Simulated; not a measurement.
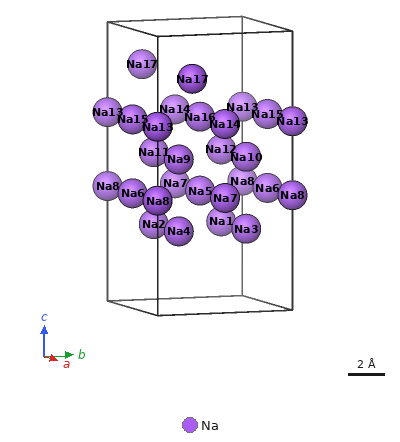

Figure 1. The starting structure (spheres-only view of the cell of the calculation, with the vacuum cut short, seen slightly off an axis; atoms are numbered from 1 in the order of the input). An atom can appear more than once, as a periodic image.

## Geometry relaxation, with input and output: Na (part 1 of 3)

Na (slab, 17 atoms in the cell), computed with DFT PBE+D3(BJ), scalar-relativistic, plane waves, PAW, no spin polarisation.

The structure derives from an entry of the Crystallography Open Database. The input holds or restrains some coordinates. Forces given for the steps count only the free coordinates. It belongs to a series of runs on one base structure; here: Na put near a bridge Na-Na site. Figures and captions count atoms from 1; the log counts them from 0 in places.

## Input file
```yaml
crystal:
  lattice:
    - [8.1558973628, 0.0, 0.0]
    - [0.0, 8.1558973628, 0.0]
    - [0.0, 0.0, 25.1169230221]
  atoms:
    - { symbol: Na, position: [0.25, 0.75, 0.3384172493] }
    - { symbol: Na, position: [0.25, 0.25, 0.3384172493] }
    - { symbol: Na, position: [0.75, 0.75, 0.3384172493] }
    - { symbol: Na, position: [0.75, 0.25, 0.3384172493] }
    - { symbol: Na, position: [0.5, 0.5, 0.4195965537] }
    - { symbol: Na, position: [0.5, 0.0, 0.4195965537] }
    - { symbol: Na, position: [0.0, 0.5, 0.4195965537] }
    - { symbol: Na, position: [0.0, 0.0, 0.4195965537] }
    - { symbol: Na, position: [0.75, 0.25, 0.501678958] }
    - { symbol: Na, position: [0.75, 0.75, 0.501678958] }
    - { symbol: Na, position: [0.25, 0.25, 0.501678958] }
    - { symbol: Na, position: [0.25, 0.75, 0.501678958] }
    - { symbol: Na, position: [0.0, 0.0, 0.5874476604] }
    - { symbol: Na, position: [0.0, 0.5, 0.5874476604] }
    - { symbol: Na, position: [0.5, 0.0, 0.5874476604] }
    - { symbol: Na, position: [0.5, 0.5, 0.5874476604] }
    - { symbol: Na, position: [0.0073566399, 0.2542913733, 0.6933523525] }
basis:
  ecutwfc: 420
kpoints:
  mp_grid: { grid: [4, 4, 1] }
hamiltonian:
  xc: pbe
  dispersion: d3bj
scf:
  occupations: { method: gaussian, width: 0.1 }
output:
  forces: true
  eigenvalues: true
  write_density: true
  write_potential: true
  elf: true
  volumetric_format: npy
relax:
  adjacent_minimum: "off"
  f_tol: 0.02
  max_steps: 70
  constraints: [{ sites: [0, 1, 2, 3, 4, 5, 6, 7] }]
efield:
  axis: 3
  dipole_correction: true
  ramp_width: 0.04
```

Machine: 4 threads of an Arm (aarch64) CPU, shared host.

Launched with:
```bash
dft run input.yaml --threads 4 --pin off --max-ram 12288MiB --backend cpu --events-out ev --progress --plain --runs-dir out
```

## What the program printed
```
Engine: dft, aarch64-unknown-linux-gnu
Pseudopotentials: kind: paw
Pseudopotential: Na, paw, valence charge 9, recommended cutoff 420 eV (normal), Na.paw
Functional definition: PBE
  parameter kappa = 0.804
  parameter beta = 0.06672455060314922
  exchange = pbe_x(kappa = kappa, mu = beta*pi^2/3)
  correlation = pbe_c(beta = beta)
Crystal: 17 atoms, lattice volume = 1670.744 Å³
Basis set: ecut = 420 eV, 32651 PW (Γ), exchange–correlation on 120×120×360 points (8 copies of the dense FFT grid, shifted against one another)
Bands: 94, of which v1, the nominal top of the filled ones, is band 77 counted from 1 (76 counted from 0)
Symmetry: 1 space group operations
Space group: P1 (ITA 1), of the structure as read, at distance tolerance 1.2e-4 Å
k-points: 10 of 16 (time reversal used)
Non-local potential: Na, projectors of the file, l = 0: 3, l = 1: 2, l = 2: 1
PAW form: soft (Blöchl's): semilocal exchange-correlation on the pseudo side does not see the compensation charge
PAW one-centre angular grid: Na, 110 points (default); XC on 64 Gauss nodes
Initial density: superposition of atomic densities (neutral atoms: chi_scale 0, normalization atom), corrected by the library's trained network
Initial wavefunctions: pseudopotential atomic-orbital guess
Functional: x = pbe(κ = 0.804, μ = 0.2195149727645171), c = pbe(β = 0.06672455060314922)
SCF iter   1: F=—  HF=-25268.901043 eV  |F-HF|=—  |Δ(HF+E_count)|=         —  Δρ=8.89e-4  dr2=2.93e-1  ethr=1.77e-3  p=0.149 e·Å  D=1.61e-2 V/Å  ΔV_dip=-0.40 eV  dr2_dipole=1.03e-1  V_vac-E_F(+/−)=2.17/2.57 eV  ⟨swp⟩=13.9  Hψ=5112  notcnv=0
efield: sawtooth ramp at fractional position 0.9959 (placed from the atoms, in the widest stretch of the axis that holds none; the zero of the levels goes with the place), width 0.0400; the density the first Hamiltonian is built on has a dipole p = 0.149 e·Å; the dipole correction subtracts the counter field D = 1.61e-2 V/Å, which shifts the + side's vacuum level by -0.40 eV against the − side's; the planar-averaged density in the ramp window peaks in size at 7.4e-6 e/Å³
preconditioner: auto → LDOS  [metal: Δε(μ)=0.080 eV  Ē_g=2.694 eV  σ=0.100 eV  W_gap=0.41  n_scr=178 (ndim 8)  ℏωp=3.7 eV  f_vac=0.561  D(μ)=5.77/eV (n_scr^D=10)  β→1.0]
SCF iter   2: F=—  HF=-25268.881959 eV  |F-HF|=—  |Δ(HF+E_count)|=   1.91e-2  Δρ=4.28e-4  dr2=2.37e-2  ethr=1.91e-4  p=0.111 e·Å  D=1.21e-2 V/Å  ΔV_dip=-0.30 eV  dr2_dipole=1.53e-3  V_vac-E_F(+/−)=2.37/2.67 eV  ⟨swp⟩=2.0  Hψ=1196  notcnv=0  defer=59
SCF iter   3: F=—  HF=-25268.879069 eV  |F-HF|=—  |Δ(HF+E_count)|=   2.89e-3  Δρ=2.02e-4  dr2=6.49e-3  ethr=1.55e-5  p=0.099 e·Å  D=1.08e-2 V/Å  ΔV_dip=-0.27 eV  dr2_dipole=1.49e-4  V_vac-E_F(+/−)=2.38/2.65 eV  ⟨swp⟩=2.2  Hψ=954  notcnv=0  defer=59
SCF iter   4: F=—  HF=-25268.877456 eV  |F-HF|=—  |Δ(HF+E_count)|=   1.61e-3  Δρ=5.39e-5  dr2=4.56e-4  ethr=4.24e-6  p=0.097 e·Å  D=1.05e-2 V/Å  ΔV_dip=-0.26 eV  dr2_dipole=1.72e-4  V_vac-E_F(+/−)=2.39/2.66 eV  ⟨swp⟩=2.0  Hψ=1010  notcnv=0  defer=47
SCF iter   5: F=—  HF=-25268.877464 eV  |F-HF|=—  |Δ(HF+E_count)|=   7.82e-6  Δρ=1.83e-5  dr2=3.93e-5  ethr=2.98e-7  p=0.095 e·Å  D=1.03e-2 V/Å  ΔV_dip=-0.26 eV  dr2_dipole=4.23e-6  V_vac-E_F(+/−)=2.40/2.66 eV  ⟨swp⟩=2.0  Hψ=944  notcnv=0  defer=47
SCF iter   6: F=—  HF=-25268.877474 eV  |F-HF|=—  |Δ(HF+E_count)|=   1.05e-5  Δρ=8.88e-6  dr2=1.99e-5  ethr=6.54e-9  p=0.094 e·Å  D=1.02e-2 V/Å  ΔV_dip=-0.26 eV  dr2_dipole=8.22e-6  V_vac-E_F(+/−)=2.40/2.66 eV  ⟨swp⟩=24.7  Hψ=8716  notcnv=0
SCF iter   7: F=-25268.877475 eV  HF=-25268.877475 eV  |F-HF|=5.34e-7  |Δ(HF+E_count)|=   1.18e-6  Δρ=3.16e-6  dr2=1.37e-6  ethr=6.54e-9  p=0.093 e·Å  D=1.01e-2 V/Å  ΔV_dip=-0.25 eV  dr2_dipole=5.11e-8  V_vac-E_F(+/−)=2.40/2.66 eV  ⟨swp⟩=12.3  Hψ=6174  notcnv=0
SCF 1 converged in 7 iterations: F = -25268.877475 eV  dr2 = 1.37e-6
  greatest PAW one-centre occupation: 0.999 electrons in one spin orbital (limit 2), on the Na atom at site 16 (counted from 0), in its partial waves of l = 0
relax step   1: F+E_penalty+E_count = -25268.87747487 eV  Δ(F+E_penalty+E_count) = +0.000e0 eV  max|allowed force component| = 7.526e-2 eV/Å  Δτ_max = 0.0000 Å  (7 SCF iters, dr2 threshold 1.00e-5 eV, accepted)
Initial density: handed on by an earlier stage of this run
Initial wavefunctions: those handed on with the density
iter 1 solved again at ethr=1.70e-6 eV; its pass at ethr=3.10e-3 eV (dr2=2.59e-3 eV) is discarded
SCF iter   1: F=—  HF=-25268.892949 eV  |F-HF|=—  |Δ(HF+E_count)|=         —  Δρ=1.39e-4  dr2=1.26e-3  ethr=1.70e-6  p=0.093 e·Å  D=1.01e-2 V/Å  ΔV_dip=-0.25 eV  dr2_dipole=1.63e-4  V_vac-E_F(+/−)=2.40/2.66 eV  ⟨swp⟩=2.6  Hψ=2569  notcnv=0  defer=84
efield: sawtooth ramp at fractional position 0.9959 (handed on by an earlier solve), width 0.0400; the density the first Hamiltonian is built on has a dipole p = 0.093 e·Å; the dipole correction subtracts the counter field D = 1.01e-2 V/Å, which shifts the + side's vacuum level by -0.25 eV against the − side's; the planar-averaged density in the ramp window peaks in size at 5.8e-6 e/Å³
preconditioner: auto → LDOS  [insulator: Δε(μ)=0.120 eV  Ē_g=2.741 eV  σ=0.100 eV  W_gap=0.58  n_scr=178 (ndim 8)  ℏωp=3.7 eV  f_vac=0.561  D(μ)=5.02/eV (n_scr^D=4)  ε∞_Penn≈2.9  β→1.0]
SCF iter   2: F=—  HF=-25268.892845 eV  |F-HF|=—  |Δ(HF+E_count)|=   1.04e-4  Δρ=3.32e-5  dr2=7.56e-5  ethr=8.24e-7  p=0.094 e·Å  D=1.02e-2 V/Å  ΔV_dip=-0.26 eV  dr2_dipole=1.93e-6  V_vac-E_F(+/−)=2.40/2.66 eV  ⟨swp⟩=2.0  Hψ=1457  notcnv=0  defer=84
SCF iter   3: F=—  HF=-25268.892480 eV  |F-HF|=—  |Δ(HF+E_count)|=   3.65e-4  Δρ=1.90e-5  dr2=7.91e-5  ethr=4.94e-8  p=0.092 e·Å  D=9.95e-3 V/Å  ΔV_dip=-0.25 eV  dr2_dipole=2.36e-5  V_vac-E_F(+/−)=2.41/2.66 eV  ⟨swp⟩=2.3  Hψ=1633  notcnv=0  defer=84
SCF iter   4: F=—  HF=-25268.892473 eV  |F-HF|=—  |Δ(HF+E_count)|=   7.79e-6  Δρ=4.74e-6  dr2=4.05e-6  ethr=4.94e-8  p=0.091 e·Å  D=9.88e-3 V/Å  ΔV_dip=-0.25 eV  dr2_dipole=1.85e-9  V_vac-E_F(+/−)=2.41/2.66 eV  ⟨swp⟩=2.0  Hψ=940  notcnv=0  defer=84
SCF iter   5: F=—  HF=-25268.892474 eV  |F-HF|=—  |Δ(HF+E_count)|=   8.74e-7  Δρ=3.45e-6  dr2=7.85e-7  ethr=2.65e-9  p=0.090 e·Å  D=9.80e-3 V/Å  ΔV_dip=-0.25 eV  dr2_dipole=2.84e-7  V_vac-E_F(+/−)=2.41/2.66 eV  ⟨swp⟩=2.0  Hψ=1457  notcnv=0  defer=84
SCF iter   6: F=—  HF=-25268.892474 eV  |F-HF|=—  |Δ(HF+E_count)|=   6.15e-8  Δρ=1.40e-6  dr2=1.50e-7  ethr=5.13e-10  p=0.090 e·Å  D=9.77e-3 V/Å  ΔV_dip=-0.25 eV  dr2_dipole=1.28e-8  V_vac-E_F(+/−)=2.41/2.66 eV  ⟨swp⟩=2.0  Hψ=1630  notcnv=0  defer=84
SCF iter   7: F=-25268.892474 eV  HF=-25268.892474 eV  |F-HF|=1.51e-8  |Δ(HF+E_count)|=   1.19e-9  Δρ=4.53e-7  dr2=2.68e-8  ethr=6.54e-11  p=0.090 e·Å  D=9.76e-3 V/Å  ΔV_dip=-0.25 eV  dr2_dipole=5.50e-10  V_vac-E_F(+/−)=2.41/2.66 eV  ⟨swp⟩=18.8  Hψ=6113  notcnv=0
SCF 2 converged in 7 iterations: F = -25268.892474 eV  dr2 = 2.68e-8
relax step   2: F+E_penalty+E_count = -25268.89247359 eV  Δ(F+E_penalty+E_count) = -1.500e-2 eV  max|allowed force component| = 6.762e-2 eV/Å  Δτ_max = 0.0671 Å  (7 SCF iters, accepted)
[... from here on the SCF iterations and repeated set-up lines of each step are left out, up to the last step ...]
SCF 3 converged in 7 iterations: F = -25268.933274 eV  dr2 = 7.75e-8
relax step   3: F+E_penalty+E_count = -25268.93327361 eV  Δ(F+E_penalty+E_count) = -4.080e-2 eV  max|allowed force component| = 5.734e-2 eV/Å  Δτ_max = 0.1951 Å  (7 SCF iters, accepted)
SCF 4 converged in 6 iterations: F = -25268.955066 eV  dr2 = 6.04e-7
relax step   4: F+E_penalty+E_count = -25268.95506580 eV  Δ(F+E_penalty+E_count) = -2.179e-2 eV  max|allowed force component| = 4.089e-2 eV/Å  Δτ_max = 0.1986 Å  (6 SCF iters, dr2 threshold 2.36e-6 eV, accepted)
SCF 5 converged in 6 iterations: F = -25268.970769 eV  dr2 = 2.56e-7
relax step   5: F+E_penalty+E_count = -25268.97076875 eV  Δ(F+E_penalty+E_count) = -1.570e-2 eV  max|allowed force component| = 6.885e-2 eV/Å  Δτ_max = 0.1943 Å  (6 SCF iters, dr2 threshold 8.50e-7 eV, accepted)
SCF 6 converged in 5 iterations: F = -25268.989219 eV  dr2 = 1.23e-6
relax step   6: F+E_penalty+E_count = -25268.98921918 eV  Δ(F+E_penalty+E_count) = -1.845e-2 eV  max|allowed force component| = 9.623e-2 eV/Å  Δτ_max = 0.1984 Å  (5 SCF iters, dr2 threshold 2.41e-6 eV, accepted)
SCF 7 converged in 4 iterations: F = -25269.011853 eV  dr2 = 7.87e-6
relax step   7: F+E_penalty+E_count = -25269.01185300 eV  Δ(F+E_penalty+E_count) = -2.263e-2 eV  max|allowed force component| = 1.129e-1 eV/Å  Δτ_max = 0.2000 Å  (4 SCF iters, dr2 threshold 9.26e-6 eV, accepted)
SCF 8 converged in 4 iterations: F = -25269.036220 eV  dr2 = 1.11e-5
relax step   8: F+E_penalty+E_count = -25269.03621957 eV  Δ(F+E_penalty+E_count) = -2.437e-2 eV  max|allowed force component| = 1.153e-1 eV/Å  Δτ_max = 0.1951 Å  (4 SCF iters, dr2 threshold 1.28e-5 eV, accepted)
SCF 9 converged in 4 iterations: F = -25269.060384 eV  dr2 = 9.72e-6
relax step   9: F+E_penalty+E_count = -25269.06038371 eV  Δ(F+E_penalty+E_count) = -2.416e-2 eV  max|allowed force component| = 1.017e-1 eV/Å  Δτ_max = 0.1951 Å  (4 SCF iters, dr2 threshold 1.33e-5 eV, accepted)
SCF 10 converged in 4 iterations: F = -25269.084477 eV  dr2 = 3.95e-6
relax step  10: F+E_penalty+E_count = -25269.08447695 eV  Δ(F+E_penalty+E_count) = -2.409e-2 eV  max|allowed force component| = 8.306e-2 eV/Å  Δτ_max = 0.1928 Å  (4 SCF iters, dr2 threshold 8.04e-6 eV, accepted)
SCF 11 converged in 4 iterations: F = -25269.105167 eV  dr2 = 4.40e-6
relax step  11: F+E_penalty+E_count = -25269.10516677 eV  Δ(F+E_penalty+E_count) = -2.069e-2 eV  max|allowed force component| = 5.656e-2 eV/Å  Δτ_max = 0.1952 Å  (4 SCF iters, dr2 threshold 4.60e-6 eV, accepted)
SCF 12 converged in 5 iterations: F = -25269.121220 eV  dr2 = 8.01e-7
relax step  12: F+E_penalty+E_count = -25269.12121989 eV  Δ(F+E_penalty+E_count) = -1.605e-2 eV  max|allowed force component| = 3.508e-2 eV/Å  Δτ_max = 0.1961 Å  (5 SCF iters, dr2 threshold 1.48e-6 eV, accepted)
SCF 13 converged in 6 iterations: F = -25269.128843 eV  dr2 = 9.57e-8
relax step  13: F+E_penalty+E_count = -25269.12884262 eV  Δ(F+E_penalty+E_count) = -7.623e-3 eV  max|allowed force component| = 4.019e-2 eV/Å  Δτ_max = 0.1901 Å  (6 SCF iters, dr2 threshold 4.73e-7 eV, accepted)
SCF 14 converged in 5 iterations: F = -25269.132981 eV  dr2 = 3.34e-7
relax step  14: F+E_penalty+E_count = -25269.13298149 eV  Δ(F+E_penalty+E_count) = -4.139e-3 eV  max|allowed force component| = 7.902e-3 eV/Å  Δτ_max = 0.0965 Å  (5 SCF iters, dr2 threshold 6.21e-7 eV, accepted)
SCF 15 converged in 3 iterations: F = -25269.132982 eV  dr2 = 5.92e-8
relax step  15: F+E_penalty+E_count = -25269.13298152 eV  Δ(F+E_penalty+E_count) = -3.581e-8 eV  max|allowed force component| = 7.954e-3 eV/Å  Δτ_max = 0.0000 Å  (3 SCF iters, accepted)
SCF iter   1: F=—  HF=-25269.133691 eV  |F-HF|=—  |Δ(HF+E_count)|=         —  Δρ=7.71e-5  dr2=2.48e-4  ethr=2.26e-6  p=0.024 e·Å  D=2.63e-3 V/Å  ΔV_dip=-0.07 eV  dr2_dipole=1.32e-5  V_vac-E_F(+/−)=2.64/2.71 eV  ⟨swp⟩=4.0  Hψ=2046  notcnv=0  defer=89
efield: sawtooth ramp at fractional position 0.9959 (handed on by an earlier solve), width 0.0400; the density the first Hamiltonian is built on has a dipole p = 0.024 e·Å; the dipole correction subtracts the counter field D = 2.63e-3 V/Å, which shifts the + side's vacuum level by -0.07 eV against the − side's; the planar-averaged density in the ramp window peaks in size at 6.7e-6 e/Å³
preconditioner: auto → LDOS  [metal: Δε(μ)=0.108 eV  Ē_g=2.795 eV  σ=0.100 eV  W_gap=0.48  n_scr=178 (ndim 8)  ℏωp=3.7 eV  f_vac=0.569  D(μ)=4.42/eV (n_scr^D=4)  β→1.0]
SCF iter   2: F=—  HF=-25269.133762 eV  |F-HF|=—  |Δ(HF+E_count)|=   7.17e-5  Δρ=2.37e-5  dr2=2.16e-4  ethr=1.62e-7  p=0.025 e·Å  D=2.65e-3 V/Å  ΔV_dip=-0.07 eV  dr2_dipole=9.89e-5  V_vac-E_F(+/−)=2.64/2.71 eV  ⟨swp⟩=2.0  Hψ=1687  notcnv=0  defer=89
SCF iter   3: F=—  HF=-25269.133760 eV  |F-HF|=—  |Δ(HF+E_count)|=   2.12e-6  Δρ=1.02e-5  dr2=2.90e-5  ethr=1.41e-7  p=0.023 e·Å  D=2.50e-3 V/Å  ΔV_dip=-0.06 eV  dr2_dipole=7.56e-6  V_vac-E_F(+/−)=2.65/2.71 eV  ⟨swp⟩=2.0  Hψ=918  notcnv=0  defer=89
SCF iter   4: F=—  HF=-25269.133327 eV  |F-HF|=—  |Δ(HF+E_count)|=   4.33e-4  Δρ=4.09e-6  dr2=1.21e-6  ethr=1.90e-8  p=0.023 e·Å  D=2.48e-3 V/Å  ΔV_dip=-0.06 eV  dr2_dipole=1.63e-7  V_vac-E_F(+/−)=2.65/2.71 eV  ⟨swp⟩=2.0  Hψ=926  notcnv=0  defer=89
SCF iter   5: F=—  HF=-25269.133327 eV  |F-HF|=—  |Δ(HF+E_count)|=   2.23e-7  Δρ=1.65e-6  dr2=5.62e-7  ethr=7.92e-10  p=0.023 e·Å  D=2.50e-3 V/Å  ΔV_dip=-0.06 eV  dr2_dipole=2.02e-7  V_vac-E_F(+/−)=2.65/2.71 eV  ⟨swp⟩=2.1  Hψ=948  notcnv=0  defer=89
SCF iter   6: F=-25269.133327 eV  HF=-25269.133327 eV  |F-HF|=8.17e-8  |Δ(HF+E_count)|=   2.10e-8  Δρ=5.18e-7  dr2=6.76e-8  ethr=6.54e-11  p=0.023 e·Å  D=2.50e-3 V/Å  ΔV_dip=-0.06 eV  dr2_dipole=2.58e-8  V_vac-E_F(+/−)=2.65/2.71 eV  ⟨swp⟩=16.4  Hψ=6685  notcnv=0
SCF 16 converged in 6 iterations: F = -25269.133327 eV  dr2 = 6.76e-8
relax step  16: F+E_penalty+E_count = -25269.13332726 eV  Δ(F+E_penalty+E_count) = -3.457e-4 eV  max|allowed force component| = 5.848e-3 eV/Å  Δτ_max = 0.0626 Å  (6 SCF iters, accepted)
```

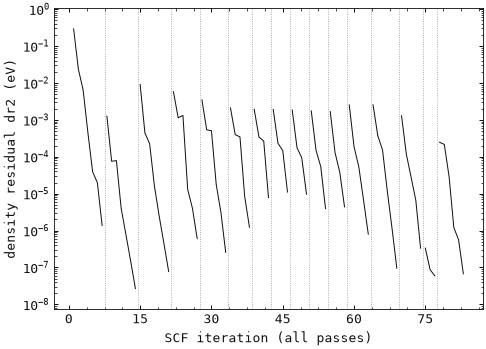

Figure 2. Convergence of the self-consistent field: density residual dr2 against the SCF iteration. The dotted lines part the SCF passes of the relaxation: geometry steps, rejected trials and re-solves on a re-selected basis. The 16 passes take 3 to 7 iterations each, 83 in all.

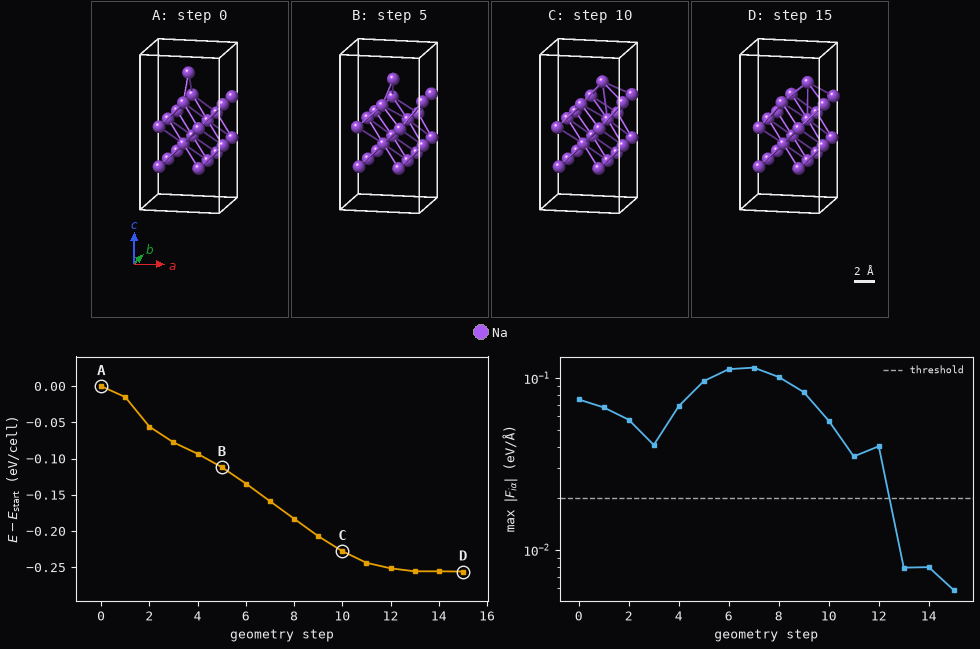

Figure 3. Frames of the restrained relaxation (ball-and-stick view of the cell of the calculation, with the vacuum cut short (origin shifted), seen slightly off an axis) above the curves, on which the letters mark them (the first geometry is step 0 here and step 1 in the log).

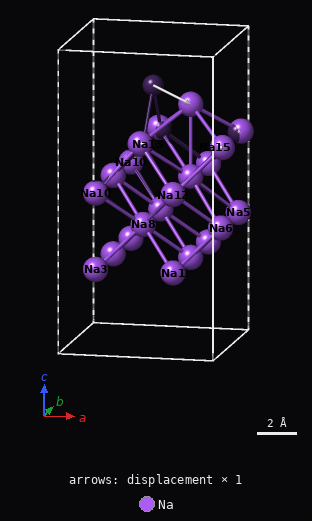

Figure 4. Start (faint) and end (solid) with the displacements as white arrows, at true length (ball-and-stick view of the cell of the calculation, with the vacuum cut short (origin shifted), seen slightly off an axis). The energy falls by 0.256 eV per cell of the calculation in 15 geometry steps. Largest force component: 0.075 eV/Å at the start, 0.0058 eV/Å at the end. The atom that moves furthest is Na17 (2.17 Å). The lattice vectors keep their values. Among the contacts that change: Na15–Na17 5.246 → 3.516 Å, Na16–Na17 5.219 → 3.514 Å, Na11–Na17 5.205 → 3.794 Å, Na13–Na14 4.078 → 3.830 Å. New bonds form: Na11–Na17 (5.21 → 3.79 Å), Na15–Na17 (5.25 → 3.52 Å), Na16–Na17 (5.22 → 3.51 Å). Among the angles that change: Na9–Na16–Na14 55.5° → 58.0°, Na9–Na16–Na15 124.5° → 126.7°. (Atoms are counted from 1 in the order of the input.)

Cost: the PBE+D3(BJ) relaxation behind this (17 atoms in its input) took 11 min on 4 threads (processor not recorded). The program was a development build.
